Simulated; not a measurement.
# Li_Na in Na2WO4 (Fd-3m): charge-transition levels and formation energies

Charge states of Li_Na in Na2WO4 (Fd-3m), set against the band edges. Model: a cell of 56 host atoms with 1 Na taken out and 1 Li put in.

Program: an electronic-structure code. Level of theory: place-levels on PBEsol runs: charge-transition levels and formation energies with image-charge correction and potential alignment at the atomic sites. Results are calculated unless marked as measured.

### Step 1. Set-up

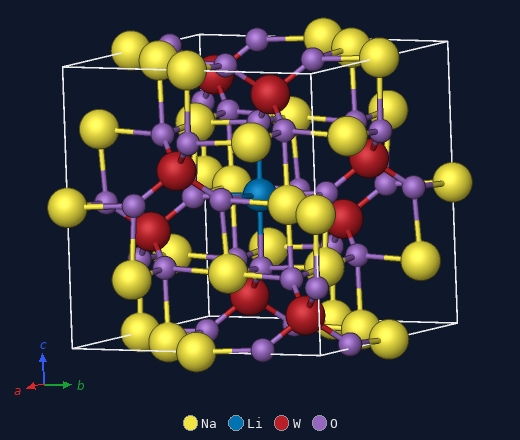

The cell as given, slightly off an axis (sodium yellow, lithium blue, tungsten red, oxygen purple). Some periodic images of atoms are drawn too.

The cell holds 56 atoms: 15 Na, 1 Li, 8 W and 32 O. Cell: a = 9.109 Å, b = 9.109 Å, c = 9.109 Å, α = 90.0°, β = 90.0°, γ = 90.0°. It derives from Na2WO4 (space group Fd-3m). Nearest the centre at fractional (0.875, 0.375, 0.625): Li11 at 0.00 Å, O47 at 2.39 Å, O39 at 2.39 Å, O28 at 2.39 Å, O43 at 2.39 Å, O55 at 2.39 Å, O29 at 2.39 Å, Na3 at 3.22 Å.

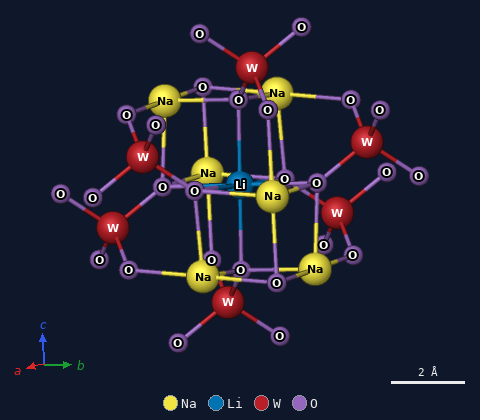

The atoms within 5 Å of the centre.

Screening for the image-charge correction: ε∞ = 2.87, ε0 = 6.09, from a response run on this crystal (DFPT, PBEsol) at that run's own cell.

The cell's shortest repeat is 9.1 Å.

### Step 2. What was run first

A transition level is the Fermi level at which two charge states cost the same, so each charge needs its own total energy, at its own relaxed structure.

Random displacements of about 0.05 Å break the site symmetry at the start, so that the relaxation can reach a distorted minimum if there is one. Forces are taken at one point at (¼, ¼, ¼). The cell holds 1 electron more than the neutral one, with a uniform background that keeps it neutral on the whole. The electron count is odd, so at least one spin is unpaired; this run locks the moment at 1 μB.

The sampling was tested on the host first: at the k-points planned (1x1x1 shifted 0.25 0.25 0.25) its energy lies 0.000 eV an atom from the dense-mesh value, under the bound of 0.02 eV set for this test; that bounds the host's error, not the defect's.

One of the inputs; charge, spin and start change from state to state.

Contents of qm1_M1.relax/input.yaml:

```yaml
crystal:
  lattice:
    - [9.1091061, 0.0, 0.0]
    - [0.0, 9.1091061, 0.0]
    - [0.0, 0.0, 9.1091061]
  atoms:
    - { symbol: Na, position: [0.125, 0.375, 0.375] }
    - { symbol: Na, position: [0.125, 0.875, 0.875] }
    - { symbol: Na, position: [0.625, 0.375, 0.875] }
[... 3 atom lines left out ...]
    - { symbol: Na, position: [0.875, 0.125, 0.875] }
    - { symbol: Na, position: [0.875, 0.625, 0.375] }
[... 2 atom lines left out ...]
    - { symbol: Na, position: [0.875, 0.375, 0.625] }
[... 2 atom lines left out ...]
    - { symbol: Na, position: [0.125, 0.625, 0.625] }
    - { symbol: Na, position: [0.625, 0.125, 0.625] }
[... 1 atom line left out ...]
    - { symbol: W, position: [0.25, 0.25, 0.75] }
[... 1 atom line left out ...]
    - { symbol: W, position: [0.75, 0.25, 0.25] }
    - { symbol: W, position: [0.75, 0.75, 0.75] }
    - { symbol: W, position: [0.0, 0.0, 0.5] }
    - { symbol: W, position: [0.0, 0.5, 0.0] }
[... 1 atom line left out ...]
    - { symbol: W, position: [0.5, 0.5, 0.5] }
[... 3 atom lines left out ...]
    - { symbol: O, position: [0.86328797, 0.63671203, 0.63671203] }
    - { symbol: O, position: [0.13671203, 0.36328797, 0.63671203] }
[... 9 atom lines left out ...]
    - { symbol: O, position: [0.86328797, 0.36328797, 0.36328797] }
[... 3 atom lines left out ...]
    - { symbol: O, position: [0.88671203, 0.11328797, 0.61328797] }
[... 3 atom lines left out ...]
    - { symbol: O, position: [0.61328797, 0.38671203, 0.61328797] }
[... 1 atom line left out ...]
    - { symbol: O, position: [0.11328797, 0.11328797, 0.38671203] }
[... 5 atom lines left out ...]
    - { symbol: O, position: [0.88671203, 0.38671203, 0.88671203] }
    - { symbol: O, position: [0.88671203, 0.88671203, 0.38671203] }
  supercell: [1, 1, 1]
  defects: [{ substitution: { at: 10, symbol: Li } }]
total_charge: -1
basis:
  ecutwfc: 420
  xc_grid: 2
hamiltonian:
  xc: pbesol
kpoints:
  mp_grid: { grid: [1, 1, 1], shift: [0.25, 0.25, 0.25] }
magnetization:
  spin_polarized: true
  initial_magnetization: 1
  spin_locking: { lock_magnetization: hard }
scf:
  occupations: { method: fixed }
  max_iter: 100
output:
  forces: true
  charged_corrections: { epsilon: 2.87, static_epsilon: 6.09 }
relax:
  f_tol: 0.02
  max_steps: 80
  random_displacement: { amplitude: 0.05, seed: 4223 }
checkpoint:
  write: "../qm1_M1.relax.run"
  compress: false
  write_wavefunctions: true
  write_every: 100000
```

On the command line:

```bash
$ dft run input.yaml --threads 4 --pin off --max-ram 7536MiB --backend cpu --events-out ev --progress --plain --runs-dir out
```

Defect states can disperse in a cell of this size, so the energy is taken again at a 2×2×2 shifted mesh, on the relaxed structure.

The run of this state that the levels use, under PBEsol:

Contents of qm1_M1.point/input.yaml:

```yaml
crystal:
  checkpoint: "../qm1_M1.relax.run"
  host: checkpoint
total_charge: -1
basis:
  ecutwfc: 420
  xc_grid: 2
hamiltonian:
  xc: pbesol
kpoints:
  mp_grid: { grid: [2, 2, 2], shift: [0.5, 0.5, 0.5] }
magnetization:
  spin_polarized: true
  initial_magnetization: 1
  spin_locking: { lock_magnetization: hard }
scf:
  occupations: { method: fermi_dirac, width: 0.01 }
  max_iter: 100
output:
  forces: true
  eigenvalues: true
  charged_corrections:
    epsilon: 2.87
    static_epsilon: 6.09
    defect_position: [0.875, 0.375, 0.625]
  eigenstates: { localisation: true }
  populations: true
  efg: {}
  band_densities: [{ bands: [v1, v1] }, { bands: [c1, c1] }]
  write_density: true
  write_potential: true
  volumetric_format: npy
  elf: true
checkpoint:
  read: "../qm1_M1.relax.run"
  write: "../qm1_M1.point.run"
  compress: false
  write_wavefunctions: false
  write_every: 100000
```

Relaxations under PBEsol at one point at (¼, ¼, ¼); times on 4 threads of Arm Neoverse V1, shared host:

```tsv
charge	moment (μB)	occupations	outcome	steps	largest displacement against the far atoms (Å)	time
−1	1	fixed	converged	10	0.42	5.1 min
0	0	fixed	converged	13	0.18	1.9 min
+1	1	fixed	converged	5	0.11	3.3 min
```

Single points under PBEsol at a 2×2×2 shifted mesh; times on 4 threads of Arm Neoverse V1, shared host:

```tsv
charge	moment (μB)	occupations	outcome	time
−1	1	fermi-dirac	converged	3.4 min
0	0	fermi-dirac	converged	54 s
+1	1	fermi-dirac	converged	3.1 min
```

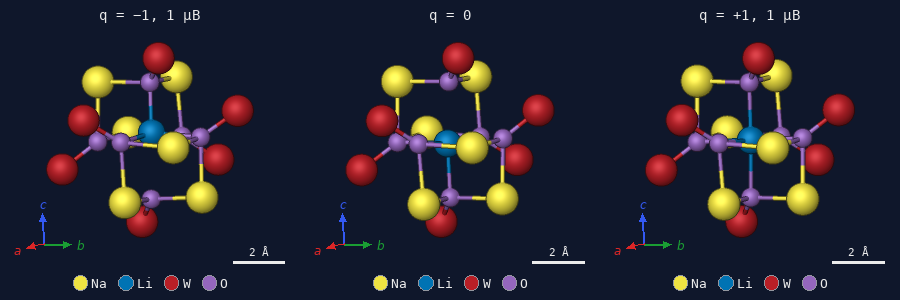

The structures near the centre after relaxation with PBEsol, by charge.

Distances (Å) from Li11 to the nearest atoms after relaxation with PBEsol:

```tsv
charge	moment (μB)	1.	2.	3.	4.	5.	6.
−1	1	O 2.00	O 2.07	O 2.07	O 2.54	O 2.60	O 2.72
0	0	O 2.14	O 2.17	O 2.26	O 2.33	O 2.45	O 2.48
+1	1	O 2.26	O 2.27	O 2.28	O 2.29	O 2.32	O 2.33
```

### Step 3. place-levels, PBEsol

A charged cell interacts with its images and the background, and its potential has another zero than the host's. place-levels removes the first by a point-charge model, screened by the static dielectric constant since the ions have relaxed around the charge, and the second by comparing potentials at atoms far from the defect.

The host is a run of the defect-free crystal in the same cutoffs, grids and k-points, so that basis and sampling errors cancel in part in the differences. Its band edges come from a run of the primitive cell that searches the zone for them. Chemical potentials are energies per atom of Na (bcc) and Li (bcc), run with the same functional and cutoff.

Contents of levels.point.yaml:

```yaml
host:
  run: host.point.run
  levels_from: { run: edges.point.run }
states: [qm1_M1.point.run, q0.point.run, qp1_M1.point.run]
geometry_from:
  qm1_M1.point.run: qm1_M1.relax.run
  q0.point.run: q0.relax.run
  qp1_M1.point.run: qp1_M1.relax.run
  host.point.run: host.relax.run
chemical_potentials:
  Na:
    energy: -1475.868162
    dataset: "<sha256 of the dataset>"
  Li:
    energy: -202.99658
    dataset: "<sha256 of the dataset>"
epsilon: 2.87
static_epsilon: 6.09
vertical:
  - { from: qm1_M1.point.run, to: qm1_M1.point_neutral.run }
  - { from: qp1_M1.point.run, to: qp1_M1.point_neutral.run }
```

On the command line:

```bash
$ dft place-levels levels.point.yaml -- --threads 4 --pin off --max-ram 7536MiB
```

Numbers of over 12 decimals in the logs are rounded to 6 here.

Output:

```text
[... repeated set-up lines and file paths are left out, and long positions are rounded to six places ...]
(+1/0) 0.000 eV above the valence edge (-0.231 eV without the band-filling correction), 4.979 eV under the conduction edge
(0/-1) 5.019 eV above the valence edge (+5.440 eV without the band-filling correction), in the conduction band
formation energy of charge +1: -0.079 eV with the Fermi level at the valence edge
formation energy of charge 0: -0.079 eV with the Fermi level at the valence edge
formation energy of charge -1: +4.940 eV with the Fermi level at the valence edge
vertical -1 to 0: no energy, since no alignment is typed
  the change from vertical[0].from (qm1_M1.point.run) to vertical[0].to (qm1_M1.point_neutral.run): by its potential at epsilon 2.87 it stands at 0.959 0.642 0.817, with an rms radius of about 4.6 Å (2.9 3.0 2.1 Å across the planes of the cell's vectors); [...]
vertical +1 to 0: no energy, since no alignment is typed
  the change from vertical[1].from (qp1_M1.point.run) to vertical[1].to (qp1_M1.point_neutral.run): by its potential at epsilon 2.87 it stands at 0.902 0.345 0.621, with an rms radius of about 6.2 Å (3.5 3.5 3.6 Å across the planes of the cell's vectors); [...]
  edges by pbesol of host.levels_from (edges.point.run), its mesh sampled to repeats of 32.21 Å (the valence edge +0.048 eV and the conduction edge -0.282 eV from those of the host's own run), gap 4.979 eV; the host is sampled to repeats of 25.76 Å
  the defect's cells are sampled to repeats of 25.76 Å, like sampling
  charge +1: -122384.5515 eV with its correction of +0.101 eV, at epsilon 6.09, aligned at sites: -0.2674 eV, mean over 29 atomic sites at or beyond 4.55 Å from the defect at [0.8750, 0.3750, 0.6250], with +0.000000 for the charge's moments and without [...]
  states[2] (qp1_M1.point.run): levels filled in part (TS 0.016 eV): its energy is of no whole electron's
  charge 0: +0.000 eV for its dipole among its images, +0.001 omitted
  charge -1: -122370.6071 eV with its correction of +0.320 eV, at epsilon 6.09, aligned at sites: +0.0478 eV, mean over 29 atomic sites at or beyond 4.55 Å from the defect at [0.8750, 0.3750, 0.6250], with -0.000000 for the charge's moments and without [...]
  states[0] (qm1_M1.point.run): levels filled in part (TS 0.010 eV): its energy is of no whole electron's
  of states[2] (qp1_M1.point.run): it parts from the run at its places by a charge that spreads by about 3.6 Å along one vector (1.6 Å or more is wide), by its potential at epsilon 2.87, taken for that of held ions (one typed too small widens it), where the [...]
  of states[0] (qm1_M1.point.run): it parts from the run at its places by a charge that spreads by about 3 Å along one vector (1.6 Å or more is wide), by its potential at epsilon 2.87, taken for that of held ions (one typed too small widens it), where the [...]
  vertical[0].from (qm1_M1.point.run): levels filled in part (TS 0.010 eV): its energy is of no whole electron's
  of vertical[0].from (qm1_M1.point.run): its displacements don't fall off away from the defect: farther atoms stand 0.027 Å off the host's places. [...]
  of vertical[0].to (qm1_M1.point_neutral.run): its displacements don't fall off away from the defect: farther atoms stand 0.027 Å off the host's places. [...]
  vertical[1].from (qp1_M1.point.run): levels filled in part (TS 0.016 eV): its energy is of no whole electron's
  of vertical[1].from (qp1_M1.point.run): it parts from the run at its places by a charge that spreads by about 3.6 Å along one vector (1.6 Å or more is wide), by its potential at epsilon 2.87, taken for that of held ions (one typed too small widens it), [...]
```

Wall time 0.39 s (4 threads of Arm Neoverse V1, shared host).

Levels between the charges placed, in eV above the valence top:

```tsv
	gap (eV)	(+1/0)	(0/−1)
PBEsol	4.98	0.00	5.02
```

Corrections by state:

```tsv
charge	moment (μB)	image terms and alignment (eV)	band filling (eV)	ε used	over the lowest of its charge, as the program ranks them, band filling apart (eV)
+1	1.0	0.101	-0.231	6.09	0.000
0	0.0	0.000	-	-	0.000
−1	1.0	0.320	-0.421	6.09	0.000
```

The charged structures listed were also run neutral, and place-levels reads from each pair, by the potential or the spins, how wide the charge is by which they differ; that can be the carrier of either run.

```tsv
charge	rms radius (Å)	spread where it is widest against the cell (Å)	wide from (Å)	reading
+1	6.2	3.60	1.58	wide
−1	4.6	2.98	1.58	wide
```

The neutral runs of these pairs need not share the spin of the lowest neutral state, and very wide values only mean spread over the cell.

From the program's caveats on the states, each cut to its opening words:

- charge +1 (1 μB): it parts from the run at its places by a charge that spreads by about 3.6 Å along one vector (1.6 Å or more is wide), by its potential at epsilon 2.87, taken [...]
- charge +1 (1 μB): a band-filling correction moves a carrier to the host's band edge, which changes its energy by -0.231 eV
- charge +1 (1 μB): its alignment with the host at atomic sites is doubtful: the mean over the far sites moves by +0.0796 eV from their farther parts to their nearer, more than [...]
- charge −1 (1 μB): it parts from the run at its places by a charge that spreads by about 3 Å along one vector (1.6 Å or more is wide), by its potential at epsilon 2.87, taken for [...]
- charge −1 (1 μB): a band-filling correction moves a carrier to the host's band edge, which changes its energy by -0.421 eV
- charge −1 (1 μB): its displacements don't fall off away from the defect: farther atoms stand 0.027 Å off the host's places

Formation energies (eV), elemental references (Δμ(Na) = 0.00 eV, Δμ(Li) = 0.00 eV):

```tsv
charge	Fermi level at the valence top	at the conduction bottom
+1	-0.08	4.90
0	-0.08	-0.08
−1	4.94	-0.04
```

### Step 4. The same at the relaxations' own k-points

The relaxations' own energies give the levels at their sampling, for comparison.

Contents of levels.relax_mesh.yaml:

```yaml
host:
  run: host.relax.run
  levels_from: { run: edges.relax.run }
states: [qm1_M1.relax.run, q0.relax.run, qp1_M1.relax.run]
chemical_potentials:
  Na:
    energy: -1475.868162
    dataset: "<sha256 of the dataset>"
  Li:
    energy: -202.99658
    dataset: "<sha256 of the dataset>"
```

On the command line:

```bash
$ dft place-levels levels.relax_mesh.yaml -- --threads 4 --pin off --max-ram 7536MiB
```

Output:

```text
[...]
formation energy of charge +1: -0.080 eV with the Fermi level at the valence edge
formation energy of charge 0: -0.080 eV with the Fermi level at the valence edge
formation energy of charge -1: +4.943 eV with the Fermi level at the valence edge
  edges by pbesol of host.levels_from (edges.relax.run), its mesh sampled to repeats of 32.21 Å (the valence edge +0.048 eV and the conduction edge -0.282 eV from those of the host's own run), gap 4.979 eV; the host is sampled to repeats of 12.88 Å
[... the lines on each state left out ...]
```

Run time: 0.14 s. Hardware: 4 threads.

Levels between neighbouring charges, in eV above the valence top:

```tsv
	gap (eV)	(+1/0)	(0/−1)
one point at (¼, ¼, ¼)	4.98	0.00	5.02
a 2×2×2 shifted mesh	4.98	0.00	5.02
```

Going from one point at (¼, ¼, ¼) to a 2×2×2 shifted mesh moves formation energies against the elements by up to 0.00 eV; band-filling terms, which differ between samplings, are in these energies.

### Step 5. A changed set-up

In this try the input is made faulty on purpose, to show what that does.

Another version of the file is tried.

levels.try0.yaml is levels.point.yaml with these lines changed:

```diff
-  run: host.point.run
+  run: qm1_M1.point.run
```

On the command line:

```bash
$ dft place-levels levels.try0.yaml -- --threads 4 --pin off --max-ram 7536MiB
```

Output:

```text
Error: geometry_from (host.point.run): no state or end of a change is of that run, nor, for geometry_from, the host
```

The job ended after 0.01 s (4 threads of Arm Neoverse V1, shared host).

The change: a defect cell named as host.

No levels were formed: the file was rejected.

### Step 6. Another choice

The levels are placed again with one choice changed, to see how much they rest on it.

levels.try1.yaml is levels.point.yaml with these lines changed:

```diff
-epsilon: 2.87
-static_epsilon: 6.09
+epsilon: 500.0
+static_epsilon: 500.0
```

On the command line:

```bash
$ dft place-levels levels.try1.yaml -- --threads 4 --pin off --max-ram 7536MiB
```

Output:

```text
(+1/0) 0.005 eV above the valence edge, 4.974 eV under the conduction edge
[...]
formation energy of charge +1: -0.085 eV with the Fermi level at the valence edge
formation energy of charge 0: -0.079 eV with the Fermi level at the valence edge
formation energy of charge -1: +4.940 eV with the Fermi level at the valence edge
vertical -1 to 0: no energy, since no alignment is typed
vertical +1 to 0: no energy, since no alignment is typed
[...]
[... the lines on each state left out ...]
```

Elapsed: 0.38 s, on 4 threads of Arm Neoverse V1, shared host.

The change: a very large dielectric constant, which removes the point-charge term and changes the alignment.

Levels in eV above the valence top; the changed ones are not the defect's:

```tsv
	gap (eV)	(+1/0)	(0/−1)
changed	4.98	0.01	5.02
as set up	4.98	0.00	5.02
```

The largest shift is 0.01 eV, band-filling terms included.

### Step 7. Summary of results

| Item | Value |
| --- | --- |
| gap of the host | 4.98 eV (PBEsol) |
| level (plus 1/0) | 0.00 eV above the valence top (-0.23 eV above the valence top without the band-filling term) |
| level (0/minus 1) | 5.02 eV above the valence top, past the conduction bottom (5.44 eV above the valence top without the band-filling term) |
| lowest of the charges placed, just above the valence top (0.02 eV) | 0 |
| lowest of the charges placed, just below the conduction bottom (0.02 eV) | 0 |
| lowest formation energy at mid-gap of the charges run, elemental references | -0.08 eV |

What this shows: Of the charges placed (−1, 0 and +1), 0 is the lowest from 0.02 eV above the valence top to 0.02 eV below the conduction bottom, a gap of 4.98 eV. States placed: +1 at 1 μB; 0 at 0 μB; −1 at 1 μB. Other spin states or structures, where not listed, weren't placed. The program finds carriers beyond a band edge of the host and adds a band-filling term at charge −1 (-0.42 eV) and +1 (-0.23 eV); steps to such a charge show no bound level, and a defect level inside a band would be read the same way. Li is taken at its element; compounds, which aren't counted here, bound the chemical potentials and would shift these formation energies. The lowest formation energy (elemental references) is negative across the gap, so the defect would form by itself: these chemical potentials lie beyond what competing compounds allow, or the host is unstable against it. Going from one point at (¼, ¼, ¼) to a 2×2×2 shifted mesh moves formation energies against the elements by up to 0.00 eV; band-filling terms, which differ between samplings, are in these energies. The program doubts the alignment of potentials for at least one state, a sign that the cell is small. Keep in mind: PBEsol makes the gap too small and tends to spread out bound carriers; where a gas molecule sets a chemical potential or the host's formation energy, its binding is uncorrected; spin–orbit coupling, which can matter with heavy atoms, is left out; force components of up to 0.14 eV/Å remain in a run at the final settings.

[Logs are printed without paths, hosts, clocks, repeated set-up lines and the standing remarks that a program may print on its own settings, such as how far it seeks lower states.]

[Hosts, paths, dates, database ids (printed as entryN), source tags and the programs' standing remarks are cut or masked in the printed files.]

[Where a table of states has a column of steps, it counts the stored structures, which are thinned; the runs took as many ionic steps or more.]

[A defect's name tells the site on which it was built; relaxed atoms can leave that site.]

[For some hosts the program warned that the k-mesh of the response run may be too coarse for force constants and the static dielectric constant; such warnings are not shown here.]
